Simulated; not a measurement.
# LiNH (quartet): from Hartree-Fock to the top rungs at angle Li2–N1–H3 = 180.0°, 6-31G, part 2 of 2

Gaussian basis; 6-31G, core rule «outside noble gas», up to 2 orbitals frozen. The steps go on from the part before.

## Step 9: CCSDTQ on ROHF

Input file in.yaml:

```yaml
crystal:
  periodic: [false, false, false]
  atoms:
    - {symbol: N, position_ang: [0.000000, 0.000000, 0.358200]}
    - {symbol: Li, position_ang: [0.000000, 0.000000, -1.751700]}
    - {symbol: H, position_ang: [0.000000, 0.000000, 1.393500]}
basis:
  gaussian: {orbitals: 6-31G}
magnetization: {spin_polarized: false, initial_magnetization: 3}
correlation: {method: ccsdtq, electrons: outside_noble_gas}
```

The run is started by

```
$ dft run in.yaml --threads 1 --pin off --events-out ev --progress --plain --max-ram 2393MiB
```

The log of the run, cut to the lines that bear on the results:

```text
Functional definition: HF
  name "HF"
  cite "Fock, Z. Phys. 61, 126 (1930) doi:10.1007/BF01340294"
  parent pbe
[...]
434 factors; integrals over basis functions are off by at most 1.6e-7 eV
[...]
mean field -1697.42375193 eV, -62.3791723283 hartree, gradient 1.1e-6 eV, S^2 3.750000; 2 other end points of the search recorded, 0 dependent functions left out
[...]
determinant -1697.42375193 eV, -62.3791723283 hartree, with singles and doubles -1699.49034994 eV, -62.4551184042 hartree
determinant -1695.77804027 eV, -62.3186935404 hartree, with singles and doubles -1697.85530968 eV, -62.3950317832 hartree
determinant -1695.05208757 eV, -62.2920152706 hartree, with singles and doubles -1697.21659090 eV, -62.3715593010 hartree
2 core orbitals not correlated: weight in the atoms' cores, before any rotation towards them, 1.000 or more for the frozen orbitals, at most 0.000 for the correlated occupied ones
reference -1697.42375193 eV, -62.3791723283 hartree; 5, 2 occupied and 13, 16 virtual orbitals, 434 factors
second order -1.58275203 eV of doubles, -0.07502929 eV of singles
cycle   1  -1.93073968 eV  change   -2.7e-1 eV  update   4.1e-2
[...]
cycle  18  -2.09184929 eV  change   -9.3e-9 eV  update   7.1e-7
Total energy: -1699.51560122 eV, -62.4560463718 hartree
```

Wall time 7.5 s (1 thread of AMD EPYC 9B45, shared host).

From the report: correlation -2.0918 eV; T1 0.021; largest double amplitude 0.04.

## Step 10: CCSDTQ on UHF

in.yaml: that of step 9 with these lines changed.

```diff
@@ -8,3 +8,3 @@
   gaussian: {orbitals: 6-31G}
-magnetization: {spin_polarized: false, initial_magnetization: 3}
+magnetization: {spin_polarized: true, initial_magnetization: 3}
 correlation: {method: ccsdtq, electrons: outside_noble_gas}
```

Same command.

The log of the run, cut to the lines that bear on the results:

```text
Functional definition: HF
  name "HF"
  cite "Fock, Z. Phys. 61, 126 (1930) doi:10.1007/BF01340294"
  parent pbe
[...]
434 factors; integrals over basis functions are off by at most 1.6e-7 eV
[...]
mean field -1697.56552827 eV, -62.3843825127 hartree, gradient 4.1e-6 eV, S^2 3.764847; 11 other end points of the search recorded, 0 dependent functions left out
determinant -1697.56552827 eV, -62.3843825127 hartree, with singles and doubles -1699.49134660 eV, -62.4551550309 hartree
determinant -1695.92644499 eV, -62.3241473131 hartree, with singles and doubles -1697.85647306 eV, -62.3950745363 hartree
determinant -1695.19930494 eV, -62.2974254093 hartree, with singles and doubles -1697.21746476 eV, -62.3715914145 hartree
determinant -1693.09909586 eV, -62.2202441489 hartree, with singles and doubles -1694.99046291 eV, -62.2897506062 hartree
determinant -1691.38677086 eV, -62.1573173660 hartree, with singles and doubles -1693.29740983 eV, -62.2275320530 hartree
determinant -1691.25750731 eV, -62.1525670181 hartree, with singles and doubles -1693.13952383 eV, -62.2217298497 hartree
2 core orbitals not correlated: weight in the atoms' cores, before any rotation towards them, 1.000 or more for the frozen orbitals, at most 0.000 for the correlated occupied ones
reference -1697.56552827 eV, -62.3843825127 hartree; 5, 2 occupied and 13, 16 virtual orbitals, 434 factors
second order -1.55398565 eV of doubles, -0.00000000 eV of singles
cycle   1  -1.79636416 eV  change   -2.4e-1 eV  update   3.8e-2
[...]
cycle  18  -1.95107277 eV  change   -1.2e-8 eV  update   6.6e-7
Total energy: -1699.51660104 eV, -62.4560831145 hartree
```

Run time: 7.5 s. Hardware: 1 thread of AMD EPYC 9B45, shared host.

From the report: ⟨S²⟩ of the determinant 3.765 (pure quartet: 3.75); correlation -1.9511 eV; T1 0.012; largest double amplitude 0.04.

## Step 11: CASSCF and MRCISD+Q, 5 electrons in 5 orbitals

in.yaml: that of step 10 with these lines changed.

```diff
@@ -8,3 +8,3 @@
   gaussian: {orbitals: 6-31G}
-magnetization: {spin_polarized: true, initial_magnetization: 3}
-correlation: {method: ccsdtq, electrons: outside_noble_gas}
+magnetization: {spin_polarized: false, initial_magnetization: 3}
+correlation: {method: fic_mrcisd_q, electrons: outside_noble_gas, active_space: {window: {electrons: 5, orbitals: 5}}}
```

Launched as before.

The log of the run, cut to the lines that bear on the results:

```text
Functional definition: HF
  name "HF"
  cite "Fock, Z. Phys. 61, 126 (1930) doi:10.1007/BF01340294"
  parent pbe
[...]
290 factors; integrals over basis functions are off by at most 3.2e-4 eV
[...]
mean field -1697.42375298 eV, -62.3791723670 hartree, gradient 1.0e-6 eV, S^2 3.750000; 0 other end points of the search recorded, 0 dependent functions left out
reference -1697.42375298 eV, -62.3791723670 hartree; 7, 4 occupied and 13, 16 virtual orbitals, 290 factors
state -1698.07274678 eV, -62.4030224490 hartree
contracted CI cycle   1: correlation 0.00000000 eV, 0.0000000000 hartree, residual 9.79e0 eV
contracted CI cycle   2: correlation -1.31844808 eV, -0.0484520732 hartree, residual 2.00e0 eV
contracted CI cycle   3: correlation -1.38963816 eV, -0.0510682604 hartree, residual 5.70e-1 eV
contracted CI cycle   4: correlation -1.39737757 eV, -0.0513526785 hartree, residual 2.35e-1 eV
contracted CI cycle   5: correlation -1.39867458 eV, -0.0514003427 hartree, residual 1.03e-1 eV
contracted CI cycle   6: correlation -1.39892641 eV, -0.0514095973 hartree, residual 4.58e-2 eV
contracted CI cycle   7: correlation -1.39897259 eV, -0.0514112944 hartree, residual 1.82e-2 eV
contracted CI cycle   8: correlation -1.39897840 eV, -0.0514115079 hartree, residual 5.11e-3 eV
contracted CI cycle   9: correlation -1.39897888 eV, -0.0514115257 hartree, residual 1.52e-3 eV
contracted CI cycle  10: correlation -1.39897893 eV, -0.0514115273 hartree, residual 4.80e-4 eV
state -1698.07274678 eV, -62.4030224490 hartree; corrected -1699.50850831 eV, -62.4557857122 hartree
Total energy: -1699.50850831 eV, -62.4557857122 hartree
```

It took 0.36 s on 1 thread of AMD EPYC 9B45, shared host.

From the report: 11 determinants; active occupations 1.97, 1.00, 1.00, 1.00, 0.03.

## Step 12: CASSCF and NEVPT2, 5 electrons in 5 orbitals

in.yaml: that of step 11 with these lines changed.

```diff
@@ -9,2 +9,2 @@
 magnetization: {spin_polarized: false, initial_magnetization: 3}
-correlation: {method: fic_mrcisd_q, electrons: outside_noble_gas, active_space: {window: {electrons: 5, orbitals: 5}}}
+correlation: {method: sc_nevpt2, electrons: outside_noble_gas, active_space: {window: {electrons: 5, orbitals: 5}}}
```

Same command.

The log of the run:

```text
Functional definition: HF
  name "HF"
  cite "Fock, Z. Phys. 61, 126 (1930) doi:10.1007/BF01340294"
  parent pbe
  exchange = exact_x
  correlation = 0
290 factors; integrals over basis functions are off by at most 3.2e-4 eV
mean field evaluation 1: about -1696.9219 eV, gradient 9.2e0 eV
mean field evaluation 2: about -1696.9300 eV, gradient 9.2e0 eV
mean field evaluation 4: about -1697.4136 eV, gradient 9.4e-1 eV
mean field evaluation 8: about -1697.4238 eV, gradient 4.6e-3 eV
mean field -1697.42375298 eV, -62.3791723670 hartree, gradient 1.0e-6 eV, S^2 3.750000; 0 other end points of the search recorded, 0 dependent functions left out
reference -1697.42375298 eV, -62.3791723670 hartree; 7, 4 occupied and 13, 16 virtual orbitals, 290 factors
state -1698.07274678 eV, -62.4030224490 hartree
state -1698.07274678 eV, -62.4030224490 hartree; corrected -1699.19653839 eV, -62.4443210292 hartree
Total energy: -1699.19653839 eV, -62.4443210292 hartree
```

It took 0.12 s on 1 thread of AMD EPYC 9B45, shared host.

From the report: 11 determinants; active occupations 1.97, 1.00, 1.00, 1.00, 0.03.

## Step 13: Full CI

in.yaml: that of step 12 with these lines changed.

```diff
@@ -9,2 +9,2 @@
 magnetization: {spin_polarized: false, initial_magnetization: 3}
-correlation: {method: sc_nevpt2, electrons: outside_noble_gas, active_space: {window: {electrons: 5, orbitals: 5}}}
+correlation: {method: fci, electrons: outside_noble_gas}
```

The command is unchanged.

The log of the run, cut to the lines that bear on the results:

```text
Functional definition: HF
  name "HF"
  cite "Fock, Z. Phys. 61, 126 (1930) doi:10.1007/BF01340294"
  parent pbe
[...]
434 factors; integrals over basis functions are off by at most 1.6e-7 eV
[...]
mean field -1697.42375193 eV, -62.3791723283 hartree, gradient 1.1e-6 eV, S^2 3.750000; 0 other end points of the search recorded, 0 dependent functions left out
[...]
2 core orbitals not correlated: weight in the atoms' cores, before any rotation towards them, 1.000 or more for the frozen orbitals, at most 0.000 for the correlated occupied ones
reference -1697.42375193 eV, -62.3791723283 hartree; 5, 2 occupied and 13, 16 virtual orbitals, 434 factors
state -1699.51548401 eV, -62.4560420644 hartree
Total energy: -1699.51548401 eV, -62.4560420644 hartree
```

It took 2.1 s on 1 thread of AMD EPYC 9B45, shared host.

From the report: 331,072 determinants, symmetry A2.

## Step 14: Natural occupations

Natural occupations of the FCI state about the gap (report; correlated orbitals 1 to 10): 1.979, 1.965, 0.996, 0.995, 0.995, 0.031, 0.015, 0.008, 0.008, 0.003. The count of effectively unpaired electrons, Σ n²(2 − n)², is 3.01; a single determinant of this spin has 3.

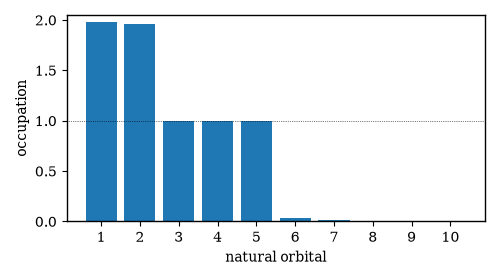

Natural occupations of the FCI state.

## Step 15: All levels against the top one

The yardstick is full CI for this spin, exact in this basis with these frozen cores. Rows without a time are mean-field rows or come out of runs for another level: lower rungs of the coupled-cluster runs, CASSCF and MRCISD of the multireference runs, or the Hartree-Fock search.

Differences are taken before rounding.

| method | energy from the lowest ROHF (meV) | from FCI (meV) | time |
| --- | --- | --- | --- |
| ROHF | 0.0 | +2091.7 |  |
| UHF | -141.8 | +1950.0 |  |
| RMP2 | -1657.8 | +434.0 |  |
| UMP2 | -1695.7 | +396.0 |  |
| CISD | -2026.6 | +65.2 | 0.3 s |
| RCCSD | -2066.6 | +25.2 |  |
| UCCSD | -2067.4 | +24.3 |  |
| RCCSD(T) | -2084.4 | +7.3 | 0.24 s |
| UCCSD(T) | -2085.3 | +6.5 | 0.3 s |
| BCCD(T) | -2084.0 | +7.7 | 0.33 s |
| RCCSDT | -2089.3 | +2.4 |  |
| UCCSDT | -2090.3 | +1.4 |  |
| RCCSDT(Q) | -2091.4 | +0.3 | 1.1 s |
| UCCSDT(Q) | -2092.5 | -0.7 | 1.2 s |
| RCCSDTQ | -2091.8 | -0.1 | 7.5 s |
| UCCSDTQ | -2092.8 | -1.1 | 7.5 s |
| CASSCF pair | -649.0 | +1442.7 |  |
| NEVPT2 pair | -1772.8 | +318.9 | 0.12 s |
| MRCISD pair | -2048.0 | +43.8 |  |
| MRCISD+Q pair | -2084.8 | +7.0 | 0.36 s |
| FCI | -2091.7 | 0 | 2.1 s |

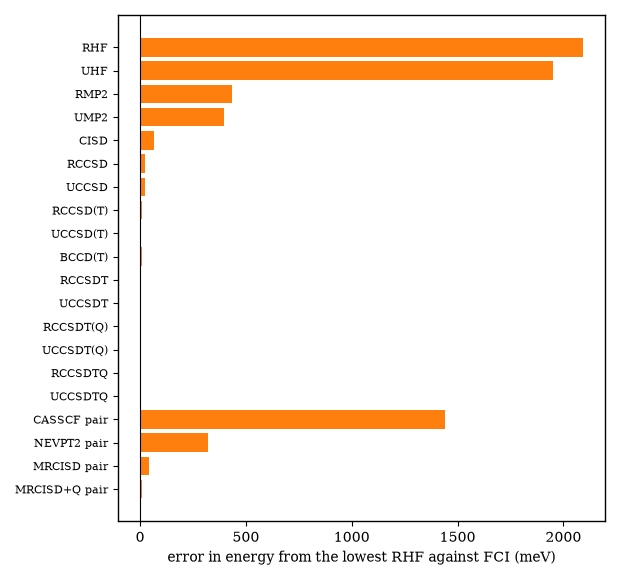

Deviations from FCI, method by method.

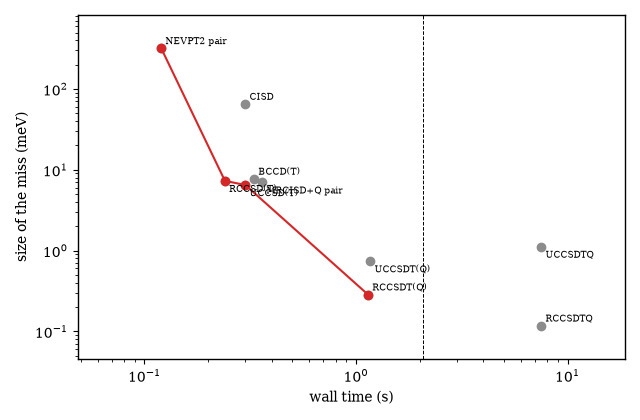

Accuracy for the time spent; red marks the levels that beat every quicker one drawn (of those quicker than the yardstick), and the dashed line is the time of FCI. Times are from a shared host. Runs this short are mostly start-up, so their order is noise.

## Step 16: Outcome

This closing draws on all 2 parts.

| quantity | value |
| --- | --- |
| FCI from the ROHF energy | -2.0917 eV |
| RMP2 from FCI | +434.0 meV |
| UMP2 from FCI | +396.0 meV |
| RCCSD from FCI | +25.2 meV |
| RCCSD(T) from FCI | +7.3 meV |
| UCCSD(T) from FCI | +6.5 meV |
| RCCSDT(Q) from FCI | +0.3 meV |
| UCCSDT(Q) from FCI | -0.7 meV |
| NEVPT2 pair from FCI | +318.9 meV |
| MRCISD+Q pair from FCI | +7.0 meV |
| levels within 1 kcal/mol (43 meV) | RCCSD, UCCSD, RCCSD(T), UCCSD(T), BCCD(T), RCCSDT, UCCSDT, RCCSDT(Q), UCCSDT(Q), RCCSDTQ, UCCSDTQ, MRCISD+Q pair |
| T1 diagnostic | 0.020 |
| effectively unpaired electrons | 3.01 |

RCCSD(T) lands +7.3 meV from the yardstick (0.3 % of the correlation energy). One determinant dominates. Of the multireference levels listed MRCISD+Q pair comes nearest in total energy (+7.0 meV), which doesn't show that its space is the better one. These misses are within one basis, not against nature; the frozen cores of restricted and unrestricted runs differ, which can shift their rows.

Levels on UHF freeze UHF's core orbitals, full CI those of ROHF, so the U rows can settle a little off it for that reason alone.

With open shells the CI space here admits some higher excitations, so it is larger than plain CISD.
